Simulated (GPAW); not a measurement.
Consider SrCrO3 (Pm-3m).

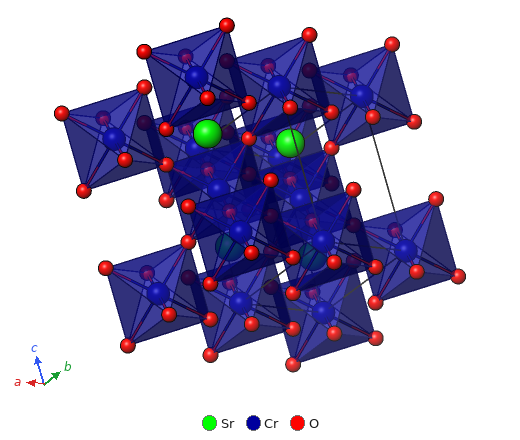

The structure (strontium green, chromium blue, oxygen red). 2×1×1 cells are drawn. Some periodic images of atoms are drawn too.

```cif
data_structure
_symmetry_space_group_name_H-M 'P 1'
_symmetry_Int_Tables_number 1
_cell_length_a 5.5058
_cell_length_b 5.5058
_cell_length_c 5.5058
_cell_angle_alpha 60.000
_cell_angle_beta 60.000
_cell_angle_gamma 60.000
_cell_volume 118.02
loop_
_atom_site_label
_atom_site_type_symbol
_atom_site_fract_x
_atom_site_fract_y
_atom_site_fract_z
_atom_site_occupancy
Sr1 Sr 0.25000 0.25000 0.25000 1
Sr2 Sr 0.75000 0.75000 0.75000 1
Cr3 Cr 0.00000 0.00000 0.00000 1
Cr4 Cr 0.50000 0.50000 0.50000 1
O5 O 0.75000 0.25000 0.25000 1
O6 O 0.25000 0.75000 0.75000 1
O7 O 0.25000 0.25000 0.75000 1
O8 O 0.75000 0.75000 0.25000 1
O9 O 0.25000 0.75000 0.25000 1
O10 O 0.75000 0.25000 0.75000 1
```

Absorber: atom 3, with 6 O at 1.95 Å (octahedral, site symmetry m-3m). Method: GPAW, LDA + U (Cr 3 eV), excited-electron core hole (neutral cell), 10-atom cell with 5.5 Å between holes, 6×6×6 k points, dipole transitions, Gaussian full width 1.08 eV up to 4 eV, rising linearly to 3.5 eV at 25 eV.

**Question.** What does the Cr K edge look like?

Main maxima up to 30 eV above the zero (height): 5.5 eV (0.29), 15.7 eV (3.31), 19.6 eV (2.48) and 23.3 eV (2.33). A K edge sees empty p states. The first eV above the zero hold little dipole weight, as the lowest empty bands are of d character; the main edge, of 4p character, rises through 0.6 near 13 eV above the zero. The total-energy difference is 5970.35 eV. The tabulated edge of the element is 5989 eV. The functional leaves an error in such absolute values: in the free atom LDA prices this hole 14.7 eV below PBE (computed apart), and PBE is itself good to a few eV.

The Cr K spectrum (energy from the lowest empty level; intensity scaled to a mean of 1 over the first 20 eV):

```
E (eV)  intensity
  -2.0       0.00
  -0.5       0.00
   1.0       0.02
   2.5       0.10
   4.0       0.16
   5.5       0.29
   7.0       0.08
   8.5       0.13
  10.0       0.09
  11.5       0.19
  13.0       0.95
  14.5       2.59
  16.0       3.29
  17.5       2.61
  19.0       2.45
  20.5       2.39
  22.0       2.24
  23.5       2.32
  25.0       2.05
  26.5       1.63
  28.0       1.57
  29.5       1.92
  31.0       2.11
```

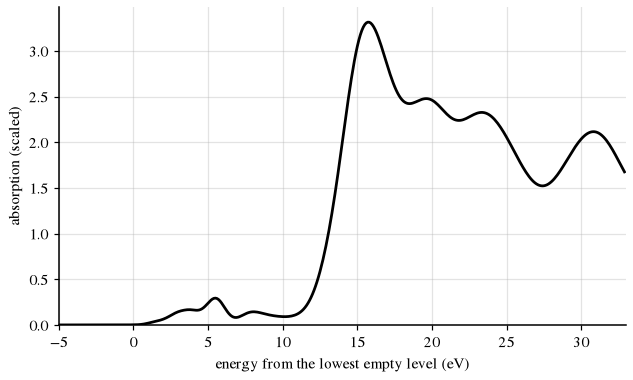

The Cr K edge.

The hole lies in one spin channel, while the script sums the empty states of both and takes the lower zero; where the two channels are split, this blurs and shifts the curve. The unit cell's mesh shows no gap over 0.35 eV. That is right for a metallic compound; for a small-gap or correlated insulator it would be the fault of the functional or of the assumed magnetic order, and the hole would be screened too well. Quadrupole 1s→3d transitions, which feed the pre-edge, are not in the dipole spectrum. The spins start antiferromagnetically in a simple order, which needn't be the measured one; gap and edge can depend on it. The holes are only 5.5 Å apart, so the shape is probably not converged with cell size; no larger cell was run here. Lifetime broadening is put in by hand, and intensities beyond about 20 eV depend on it and on the partial waves. The structure is a computed Materials Project entry and may be a hypothetical form.

Measured cost of the runs behind these results (GPAW, LDA+U, spin-polarised, SrCrO3, 10 atoms, k-mesh 6×6×6, cutoff 500 eV), all on 4 MPI ranks of Intel Xeon 6975P-C (Granite Rapids), shared host:

| run | spectrum's k-mesh | empty bands | core hole | wall time |
| --- | --- | --- | --- | --- |
| SCF | – | – | – | 43 s |
| core-level spectrum | 6×6×6 | 83 | XCH | 1.7 min |

[Banner, clock and machine lines of the logs are left out without a mark of their own.]

[Logs are printed without paths, hosts, clocks, repeated set-up lines and the standing remarks that a program may print on its own settings, such as how far it seeks lower states.]

[Hosts, paths, dates, database ids (printed as entryN), source tags and the programs' standing remarks are cut or masked in the printed files.]

[Lists of maxima count a maximum above −3 eV only where it reaches 4 % of the highest in the window and stands out from its surroundings by 2 % of it (1.5 % where it reaches 55 %); shoulders and weaker maxima are passed over, and of the rest the first, up to two pre-edge ones and the few strongest are named.]
